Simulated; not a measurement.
# Relaxation around Zn on the S site in ZnS

Zn on the S site in ZnS, a crystal with space group F4̄3m: charge state −2, in a supercell of 54 atoms. The atoms were relaxed with r²SCAN.

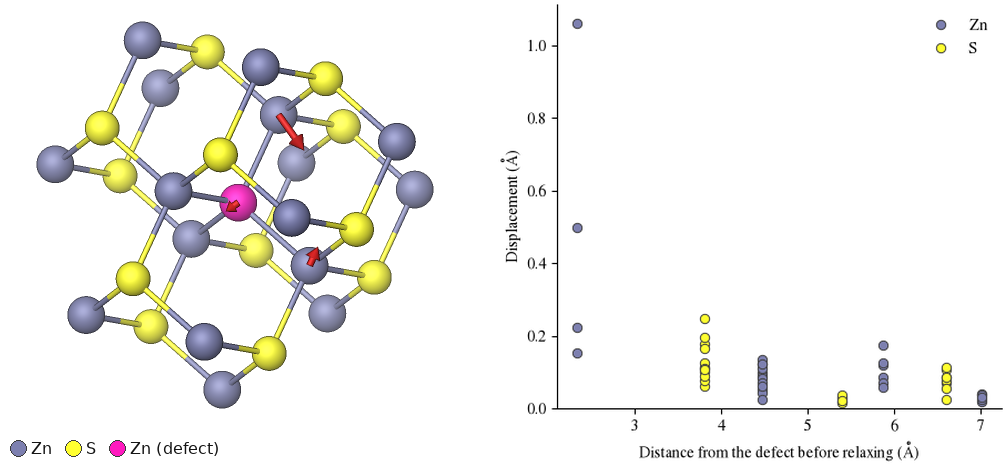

Left: the surroundings of the defect before relaxing, with arrows that show the displacements. Right: how far each other atom moves.

The nearest neighbours of the Zn atom are four Zn. Some of them move toward it and others away: Zn from 2.33 Å to 2.24–2.40 Å. Most of their motion is sideways: the closest two of them approach each other from 3.81 to 2.47 Å. Zn itself leaves the site's centre by 0.37 Å. The largest displacement of another atom is 1.06 Å; beyond 5.7 Å, half the shortest distance between a defect and its periodic image, no atom moves by more than 0.18 Å.

Run time: 10 min on 4 threads of Arm Neoverse V2, shared host (relaxation of atoms, r2SCAN, Zn14S13, 54 atoms, charge -2, k-mesh 1×1×1, cutoff 500 eV).
